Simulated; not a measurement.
**H2O2 (triplet): one geometry, many settings at distance O1–H3 along a hydrogen transfer = 1.200 Å**

Aim: run H2O2 (triplet) at one geometry under a spread of methods and options, and see what each costs and gives.

Computed with an electronic-structure code, Gaussian basis. Level: the settings change from run to run.

4 further runs of the same task are left out: 3 that didn't finish, 1 set aside as unsound or not needed.

### 1 The system

The geometry derives from fragments relaxed apart (PBE0/def2-TZVP) and kept rigid, so it is no stationary point. A hydrogen atom is moved between rigid fragments.

4 atoms, charge 0, spin multiplicity 3.

Atoms are counted from 1 here; the program's logs count them from 0.

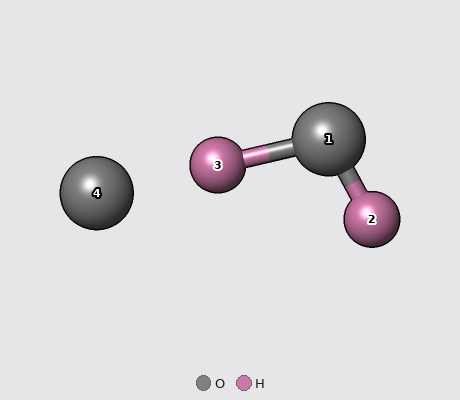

The geometry (oxygen grey, hydrogen pink); atoms are numbered from 1 in the order of the file.

As a file:

```csv
atom,x (Å),y (Å),z (Å)
O1,-1.20879,-0.02746,0.00000
H2,-1.45810,0.89912,0.00000
H3,-0.00879,-0.02746,0.00000
O4,1.30121,-0.02746,0.00000
```

### 2 NEVPT2(10,6)/cc-pVDZ

in.yaml

```yaml
crystal:
  periodic: [false, false, false]
  atoms:
    - {symbol: O, position_ang: [-1.208794, -0.027457, 0.000000]}
    - {symbol: H, position_ang: [-1.458103, 0.899119, 0.000000]}
    - {symbol: H, position_ang: [-0.008794, -0.027457, 0.000000]}
    - {symbol: O, position_ang: [1.301206, -0.027457, 0.000000]}
basis:
  gaussian: {orbitals: cc-pVDZ}
magnetization: {spin_polarized: false, initial_magnetization: 2}
correlation: {method: sc_nevpt2, electrons: all, active_space: {window: {electrons: 10, orbitals: 6}, states: [{multiplicity: 3, weights: [1, 0.5]}]}}
```

Run with:

```console
$ dft run in.yaml --threads 1 --pin off --events-out ev --progress --plain --max-ram 2393MiB
```

Standard output:

```text
Functional definition: HF
  name "HF"
  cite "Fock, Z. Phys. 61, 126 (1930) doi:10.1007/BF01340294"
  parent pbe
  exchange = exact_x
  correlation = 0
614 factors; integrals over basis functions are off by at most 1.7e-7 eV
mean field evaluation 1: about -4098.4397 eV, gradient 4.0e1 eV
mean field evaluation 2: about -4098.4524 eV, gradient 4.0e1 eV
mean field evaluation 4: about -4100.5131 eV, gradient 2.4e1 eV
mean field evaluation 8: about -4101.9985 eV, gradient 2.1e0 eV
mean field evaluation 16: about -4102.0704 eV, gradient 5.3e-4 eV
mean field evaluation 32: about -4102.0699 eV, gradient 4.7e-2 eV
mean field evaluation 64: about -4101.8183 eV, gradient 2.3e-2 eV
mean field evaluation 96: about -4101.8235 eV, gradient 1.9e-1 eV
mean field evaluation 128: about -4101.8045 eV, gradient 5.4e-2 eV
mean field -4102.07037354 eV, -150.7483057444 hartree, gradient 8.2e-6 eV, S^2 2.000000; 11 other end points of the search recorded, 0 dependent functions left out
reference -4102.07037354 eV, -150.7483057444 hartree; 10, 8 occupied and 28, 30 virtual orbitals, 614 factors
state -4102.04145409 eV, -150.7472429743 hartree
state -4101.74611042 eV, -150.7363892947 hartree
state -4102.04145409 eV, -150.7472429743 hartree; corrected -4110.22213986 eV, -151.0478776313 hartree
state -4101.74611042 eV, -150.7363892947 hartree; corrected -4110.26610371 eV, -151.0494932728 hartree
WARN: 3 active orbitals are nearly empty or full. The corrections depend on them more than the energy does, and are more stable in an active space without them
Total energy: -4110.23679448 eV, -151.0484161785 hartree
```

Run time: 1.3 s. Hardware: 1 thread of Arm Neoverse V2, shared host.

From the report: 16 determinants; active occupations (of the averaged states) 2.00, 2.00, 2.00, 1.67, 1.33, 1.00. The report marks this result as in doubt.

### 3 BCCD on UHF/STO-3G

in.yaml

```yaml
crystal:
  periodic: [false, false, false]
  atoms:
    - {symbol: O, position_ang: [-1.208794, -0.027457, 0.000000]}
    - {symbol: H, position_ang: [-1.458103, 0.899119, 0.000000]}
    - {symbol: H, position_ang: [-0.008794, -0.027457, 0.000000]}
    - {symbol: O, position_ang: [1.301206, -0.027457, 0.000000]}
basis:
  gaussian: {orbitals: STO-3G, fitting: {mean_field: def2-universal-jkfit}, point_charges: [{charge: -0.50, position_ang: [6.295, 0.218, 0.762]}]}
magnetization: {spin_polarized: true, initial_magnetization: 2}
correlation: {method: bccd, electrons: valence}
```

Launched as before.

Standard output (excerpt; [...] marks lines left out):

```text
Functional definition: HF
  name "HF"
  cite "Fock, Z. Phys. 61, 126 (1930) doi:10.1007/BF01340294"
  parent pbe
[...]
190 factors; integrals over basis functions are off by at most 5.1e-3 eV
[...]
mean field -4046.84437910 eV, -148.7187878821 hartree, gradient 2.2e-6 eV, S^2 2.080732; 22 other end points of the search recorded, 0 dependent functions left out
determinant -4046.84437910 eV, -148.7187878821 hartree, with singles and doubles -4048.61210740 eV, -148.7837506990 hartree
determinant -4046.84435971 eV, -148.7187871698 hartree, with singles and doubles -4048.61208689 eV, -148.7837499454 hartree
determinant -4046.83797962 eV, -148.7185527057 hartree, with singles and doubles -4048.60601653 eV, -148.7835268636 hartree
determinant -4046.83795953 eV, -148.7185519674 hartree, with singles and doubles -4048.60599581 eV, -148.7835261024 hartree
[...]
determinant -4046.83797962 eV, -148.7185527057 hartree, with singles and doubles -4048.60693383 eV, -148.7835605738 hartree
determinant -4046.83795953 eV, -148.7185519674 hartree, with singles and doubles -4048.60692927 eV, -148.7835604062 hartree
determinant -4046.69277951 eV, -148.7132167001 hartree, with singles and doubles -4048.30220678 eV, -148.7723620614 hartree
determinant -4046.63264962 eV, -148.7110069674 hartree, with singles and doubles -4048.30249284 eV, -148.7723725738 hartree
2 core orbitals not correlated: weight in the atoms' cores, before any rotation towards them, 1.000 or more for the frozen orbitals, at most 0.000 for the correlated occupied ones
reference -4046.84437910 eV, -148.7187878821 hartree; 8, 6 occupied and 2, 4 virtual orbitals, 190 factors
second order -1.11078040 eV of doubles, -0.00000000 eV of singles
cycle   1  -1.76942910 eV  change   -6.5e-4 eV  update   5.5e-3
[...]
cycle  10  -1.76542290 eV  change    1.2e-6 eV  update   2.9e-6
Total energy: -4048.60980200 eV, -148.7836659771 hartree
```

Wall time 0.6 s (1 thread of Arm Neoverse V2, shared host).

From the report: ⟨S²⟩ of the determinant 2.081 (pure triplet: 2.00); correlation -1.7654 eV; largest double amplitude 0.09.

### 4 MP2 on UHF/def2-SVP

in.yaml

```yaml
crystal:
  periodic: [false, false, false]
  atoms:
    - {symbol: O, position_ang: [-1.208794, -0.027457, 0.000000]}
    - {symbol: H, position_ang: [-1.458103, 0.899119, 0.000000]}
    - {symbol: H, position_ang: [-0.008794, -0.027457, 0.000000]}
    - {symbol: O, position_ang: [1.301206, -0.027457, 0.000000]}
basis:
  gaussian: {orbitals: def2-SVP}
magnetization: {spin_polarized: true, initial_magnetization: 2}
correlation: {method: mp2, electrons: all}
accuracy: high
output: {forces: true}
```

The command is unchanged.

Standard output (excerpt; [...] marks lines left out):

```text
Functional definition: HF
  name "HF"
  cite "Fock, Z. Phys. 61, 126 (1930) doi:10.1007/BF01340294"
  parent pbe
[...]
700 factors; integrals over basis functions are off by at most 3.0e-9 eV
[...]
mean field -4098.47229069 eV, -150.6160786386 hartree, gradient 2.1e-8 eV, S^2 2.009805; 12 other end points of the search recorded, 0 dependent functions left out
reference -4098.47229069 eV, -150.6160786386 hartree; 10, 8 occupied and 28, 30 virtual orbitals, 700 factors
second order -8.67021525 eV of doubles, -0.00000000 eV of singles
[...]
Total energy: -4107.14250594 eV, -150.9347031722 hartree
Atom 0 at    -1.208794    -0.027457     0.000000 Å, force     4.343435    -0.365067    -0.000000 eV/Å
Atom 1 at    -1.458103     0.899119     0.000000 Å, force     0.099759     0.194852     0.000000 eV/Å
Atom 2 at    -0.008794    -0.027457     0.000000 Å, force    -6.949079     0.218494     0.000000 eV/Å
Atom 3 at     1.301206    -0.027457     0.000000 Å, force     2.505886    -0.048279    -0.000000 eV/Å
Dipole moment:     0.685087     0.298359     0.000000 e Å
```

Wall time 1.4 s (1 thread of Arm Neoverse V2, shared host).

From the report: ⟨S²⟩ of the determinant 2.010 (pure triplet: 2.00).

### 5 CASSCF(10,7)/6-31G*

Edit in.yaml of step 4 so:

```diff
@@ -8,6 +8,5 @@
 basis:
-  gaussian: {orbitals: def2-SVP}
-magnetization: {spin_polarized: true, initial_magnetization: 2}
-correlation: {method: mp2, electrons: all}
-accuracy: high
+  gaussian: {orbitals: "6-31G*"}
+magnetization: {spin_polarized: false, initial_magnetization: 2}
+correlation: {active_space: {window: {electrons: 10, orbitals: 7}}}
 output: {forces: true}
```

Same command.

Standard output (excerpt; [...] marks lines left out):

```text
Functional definition: HF
  name "HF"
  cite "Fock, Z. Phys. 61, 126 (1930) doi:10.1007/BF01340294"
  parent pbe
[...]
314 factors; integrals over basis functions are off by at most 9.3e-4 eV
[...]
mean field -4101.37240731 eV, -150.7226559587 hartree, gradient 9.8e-7 eV, S^2 2.000000; 11 other end points of the search recorded, 0 dependent functions left out
reference -4101.37240731 eV, -150.7226559587 hartree; 10, 8 occupied and 24, 26 virtual orbitals, 314 factors
state -4102.31257806 eV, -150.7572065965 hartree
[...]
Total energy: -4102.31257806 eV, -150.7572065965 hartree
Atom 0 at    -1.208794    -0.027457     0.000000 Å, force     2.423466     0.061550    -0.000000 eV/Å
Atom 1 at    -1.458103     0.899119     0.000000 Å, force     0.445420    -0.264875     0.000000 eV/Å
Atom 2 at    -0.008794    -0.027457     0.000000 Å, force    -3.793280     0.124935    -0.000000 eV/Å
Atom 3 at     1.301206    -0.027457     0.000000 Å, force     0.924394     0.078389     0.000000 eV/Å
Dipole moment:     0.088504     0.365275     0.000000 e Å
```

Wall time 2.1 s (1 thread of Arm Neoverse V2, shared host).

From the report: 441 determinants; active occupations 2.00, 2.00, 2.00, 1.95, 1.00, 1.00, 0.06.

### 6 CASSCF(4,3)/6-31G

Edit in.yaml of step 5 so:

```diff
@@ -8,5 +8,4 @@
 basis:
-  gaussian: {orbitals: "6-31G*"}
+  gaussian: {orbitals: 6-31G}
 magnetization: {spin_polarized: false, initial_magnetization: 2}
-correlation: {active_space: {window: {electrons: 10, orbitals: 7}}}
-output: {forces: true}
+correlation: {active_space: {window: {electrons: 4, orbitals: 3}}}
```

The command is unchanged.

Standard output:

```text
Functional definition: HF
  name "HF"
  cite "Fock, Z. Phys. 61, 126 (1930) doi:10.1007/BF01340294"
  parent pbe
  exchange = exact_x
  correlation = 0
214 factors; integrals over basis functions are off by at most 3.3e-4 eV
mean field evaluation 1: about -4097.1122 eV, gradient 3.9e1 eV
mean field evaluation 2: about -4097.1135 eV, gradient 3.9e1 eV
mean field evaluation 4: about -4099.0772 eV, gradient 2.4e1 eV
mean field evaluation 8: about -4100.5931 eV, gradient 1.9e0 eV
mean field evaluation 16: about -4100.6501 eV, gradient 1.0e-6 eV
mean field evaluation 32: about -4100.6501 eV, gradient 1.7e-4 eV
mean field evaluation 64: about -4100.6134 eV, gradient 2.7e-1 eV
mean field evaluation 96: about -4100.4461 eV, gradient 1.9e-1 eV
mean field evaluation 128: about -4100.4437 eV, gradient 4.1e0 eV
mean field -4100.65010224 eV, -150.6961117369 hartree, gradient 2.9e-6 eV, S^2 2.000000; 12 other end points of the search recorded, 0 dependent functions left out
reference -4100.65010224 eV, -150.6961117369 hartree; 10, 8 occupied and 12, 14 virtual orbitals, 214 factors
state -4100.65010224 eV, -150.6961117369 hartree
Total energy: -4100.65010224 eV, -150.6961117369 hartree
```

Wall time 0.3 s (1 thread of Arm Neoverse V2, shared host).

From the report: 9 determinants; active occupations 2.00, 1.00, 1.00. With so small a space the active step adds no correlation: the energy is the mean field's.

### 7 CASSCF(4,3)/cc-pVDZ

Edit in.yaml of step 6 so:

```diff
@@ -8,4 +8,5 @@
 basis:
-  gaussian: {orbitals: 6-31G}
+  gaussian: {orbitals: cc-pVDZ}
 magnetization: {spin_polarized: false, initial_magnetization: 2}
-correlation: {active_space: {window: {electrons: 4, orbitals: 3}}}
+correlation: {active_space: {window: {electrons: 4, orbitals: 3}, states: [{multiplicity: 3, weights: [1, 0.5, 1]}], root: 2}}
+output: {forces: true}
```

Launched as before.

Standard output (excerpt; [...] marks lines left out):

```text
Functional definition: HF
  name "HF"
  cite "Fock, Z. Phys. 61, 126 (1930) doi:10.1007/BF01340294"
  parent pbe
[...]
614 factors; integrals over basis functions are off by at most 1.7e-7 eV
[...]
mean field -4102.07037354 eV, -150.7483057444 hartree, gradient 8.2e-6 eV, S^2 2.000000; 11 other end points of the search recorded, 0 dependent functions left out
reference -4102.07037354 eV, -150.7483057444 hartree; 10, 8 occupied and 28, 30 virtual orbitals, 614 factors
state -4101.99687208 eV, -150.7456046157 hartree
state -4101.77201287 eV, -150.7373411921 hartree
state -4101.75178920 eV, -150.7365979859 hartree
an earlier search ended where averaged states of different weights were degenerate, so these states were given the mean of their weights and the orbitals were optimised with it; in the result, neighbours among these states lie up to 2.0e-2 eV apart
[...]
Total energy: -4101.75178920 eV, -150.7365979859 hartree
Atom 0 at    -1.208794    -0.027457     0.000000 Å, force     5.434600     0.274107    -0.000000 eV/Å
Atom 1 at    -1.458103     0.899119     0.000000 Å, force     0.451250    -0.517274     0.000000 eV/Å
Atom 2 at    -0.008794    -0.027457     0.000000 Å, force    -8.382932     0.245186     0.000000 eV/Å
Atom 3 at     1.301206    -0.027457     0.000000 Å, force     2.497082    -0.002018    -0.000000 eV/Å
Dipole moment:     0.363860     0.332004     0.000000 e Å
```

Wall time 1.8 s (1 thread of Arm Neoverse V2, shared host).

From the report: 9 determinants; active occupations (of the averaged states) 1.40, 1.30, 1.30.

### 8 CCSD on UHF/6-31++G**

in.yaml

```yaml
crystal:
  periodic: [false, false, false]
  atoms:
    - {symbol: O, position_ang: [-1.208794, -0.027457, 0.000000]}
    - {symbol: H, position_ang: [-1.458103, 0.899119, 0.000000]}
    - {symbol: H, position_ang: [-0.008794, -0.027457, 0.000000]}
    - {symbol: O, position_ang: [1.301206, -0.027457, 0.000000]}
basis:
  gaussian: {orbitals: "6-31++G**"}
magnetization: {spin_polarized: true, initial_magnetization: 2}
correlation: {method: ccsd, electrons: outside_noble_gas}
output: {forces: true}
```

The command is unchanged.

Standard output (excerpt; [...] marks lines left out):

```text
Functional definition: HF
  name "HF"
  cite "Fock, Z. Phys. 61, 126 (1930) doi:10.1007/BF01340294"
  parent pbe
[...]
448 factors; integrals over basis functions are off by at most 1.2e-3 eV
[...]
mean field -4102.25369414 eV, -150.7550426521 hartree, gradient 2.7e-6 eV, S^2 2.010717; 20 other end points of the search recorded, 0 dependent functions left out
determinant -4102.25369414 eV, -150.7550426521 hartree, with singles and doubles -4111.40063094 eV, -151.0911863796 hartree
determinant -4102.13785002 eV, -150.7507854595 hartree, with singles and doubles -4111.53923760 eV, -151.0962800802 hartree
determinant -4102.10643234 eV, -150.7496308810 hartree, with singles and doubles -4111.49269553 eV, -151.0945696908 hartree
determinant -4102.10477850 eV, -150.7495701035 hartree, with singles and doubles -4111.50503622 eV, -151.0950232029 hartree
[...]
2 core orbitals not correlated: weight in the atoms' cores, before any rotation towards them, 1.000 or more for the frozen orbitals, at most 0.000 for the correlated occupied ones
reference -4102.13785002 eV, -150.7507854595 hartree; 8, 6 occupied and 40, 42 virtual orbitals, 448 factors
second order -8.65400089 eV of doubles, -0.00000000 eV of singles
cycle   1  -9.44034908 eV  change    3.7e-6 eV  update   4.0e-6
[...]
cycle   8  -9.44034326 eV  change    1.1e-8 eV  update   7.5e-9
[...]
Total energy: -4111.57819329 eV, -151.0977116755 hartree
Atom 0 at    -1.208794    -0.027457     0.000000 Å, force     3.335648    -0.519517    -0.000000 eV/Å
Atom 1 at    -1.458103     0.899119     0.000000 Å, force    -0.012523     0.583819     0.000000 eV/Å
Atom 2 at    -0.008794    -0.027457     0.000000 Å, force    -3.351837    -0.225454    -0.000000 eV/Å
Atom 3 at     1.301206    -0.027457     0.000000 Å, force     0.028712     0.161152     0.000000 eV/Å
Dipole moment:     0.084165     0.343000    -0.000000 e Å
```

Wall time 26 s (1 thread of Arm Neoverse V2, shared host).

From the report: ⟨S²⟩ of the determinant 2.071 (pure triplet: 2.00); correlation -9.4403 eV; T1 0.030; largest double amplitude 0.06.

### 9 CCSD(T) on ROHF/6-31++G**

Edit in.yaml of step 8 so:

```diff
@@ -9,4 +9,5 @@
   gaussian: {orbitals: "6-31++G**"}
-magnetization: {spin_polarized: true, initial_magnetization: 2}
-correlation: {method: ccsd, electrons: outside_noble_gas}
+magnetization: {spin_polarized: false, initial_magnetization: 2}
+correlation: {method: ccsd_t, electrons: all}
+accuracy: high
 output: {forces: true}
```

Same command.

Standard output (excerpt; [...] marks lines left out):

```text
Functional definition: HF
  name "HF"
  cite "Fock, Z. Phys. 61, 126 (1930) doi:10.1007/BF01340294"
  parent pbe
[...]
884 factors; integrals over basis functions are off by at most 3.5e-9 eV
[...]
mean field -4102.08662444 eV, -150.7489029541 hartree, gradient 2.5e-8 eV, S^2 2.000000; 15 other end points of the search recorded, 0 dependent functions left out
[...]
determinant -4102.08662444 eV, -150.7489029541 hartree, with singles and doubles -4111.52501148 eV, -151.0957572803 hartree
determinant -4101.73700410 eV, -150.7360546436 hartree, with singles and doubles -4111.60873108 eV, -151.0988339187 hartree
determinant -4101.71142946 eV, -150.7351147929 hartree, with singles and doubles -4111.58203735 eV, -151.0978529422 hartree
determinant -4101.03256885 eV, -150.7101671257 hartree, with singles and doubles -4110.56876585 eV, -151.0606159015 hartree
[...]
determinant -4100.16075271 eV, -150.6781284732 hartree, with singles and doubles -4111.43201664 eV, -151.0923397826 hartree
[...]
reference -4101.73700410 eV, -150.7360546436 hartree; 10, 8 occupied and 40, 42 virtual orbitals, 884 factors
second order -9.00664804 eV of doubles, -0.15553554 eV of singles
cycle   1  -9.95066104 eV  change    6.0e-6 eV  update   8.0e-6
[...]
cycle  24  -9.95067087 eV  change  -2.0e-10 eV  update  3.2e-10
perturbative correction -0.22463549 eV, -0.0082552020 hartree
[...]
Total energy: -4111.91231047 eV, -151.1099902554 hartree
Atom 0 at    -1.208794    -0.027457     0.000000 Å, force     3.324271    -0.491422     0.000000 eV/Å
Atom 1 at    -1.458103     0.899119     0.000000 Å, force    -0.069292     0.624051     0.000000 eV/Å
Atom 2 at    -0.008794    -0.027457     0.000000 Å, force    -3.230332    -0.323876    -0.000000 eV/Å
Atom 3 at     1.301206    -0.027457     0.000000 Å, force    -0.024647     0.191246     0.000000 eV/Å
Dipole moment:     0.085920     0.336480    -0.000000 e Å
```

Run time: 66 s. Hardware: 1 thread of Arm Neoverse V2, shared host; peak memory 0.36 GiB.

From the report: correlation -10.1753 eV; T1 0.070; largest double amplitude 0.06.

### 10 All runs side by side

 † marks a result that the program doubts.

```
                                             level         correlated  functions  energy (eV)   time
   NEVPT2(10,6)/cc-pVDZ (mean of several states) †                all         38   -4110.2368  1.3 s
        BCCD on UHF/STO-3G (beside a point charge)            valence         12   -4048.6098  0.6 s
                               MP2 on UHF/def2-SVP                all         38   -4107.1425  1.4 s
                               CASSCF(10,7)/6-31G*                            34   -4102.3126  2.1 s
                                 CASSCF(4,3)/6-31G                            22   -4100.6501  0.3 s
CASSCF(4,3)/cc-pVDZ (excited root 2 of an average)                            38   -4101.7518  1.8 s
                             CCSD on UHF/6-31++G**  outside noble gas         50   -4111.5782   26 s
                         CCSD(T) on ROHF/6-31++G**                all         50   -4111.9123   66 s
```

### 11 Summary of results

| quantity | value |
| --- | --- |
| runs | 8 |
| quickest | CASSCF(4,3)/6-31G, 0.3 s |
| slowest | CCSD(T) on ROHF/6-31++G**, 66 s |

**Reading.** Total energies in different bases, with other cores or another treatment of relativity can't be set against each other. CCSD(T) on ROHF/6-31++G** took 220 times as long as CASSCF(4,3)/6-31G; the jobs differ in more than the method.
